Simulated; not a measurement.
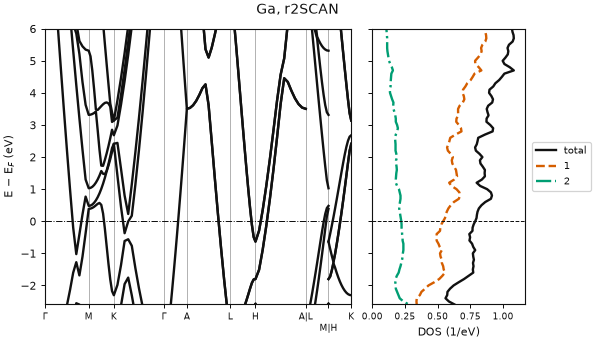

Band structure and density of states. Energies are counted from the Fermi level. The partial curves are projected on Löwdin-orthogonalised atomic shells.

Structure: Ga, space group P-3m1 (No. 164), 2 atoms in the cell.

Method: DFT r2SCAN, scalar-relativistic, plane waves, PAW, no spin polarisation, 24×24×12 k mesh, 500 eV cutoff.

The numbered curves are projections. Which is which? The candidates: Ga 4p, Ga 4s.

Answer. 1 is Ga 4p; 2 is Ga 4s.

Is there a gap at the Fermi level?

Answer. A metal: 4 bands cross the Fermi level along this path.

The structure is an invented one, so it need not be a known or stable phase.

Run time: the r2SCAN single point behind this (2 atoms in its input) needed 90 s of wall time on one thread of Arm Neoverse V2, with a peak memory of 0.99 GiB. The host was shared, and the program was a development build.
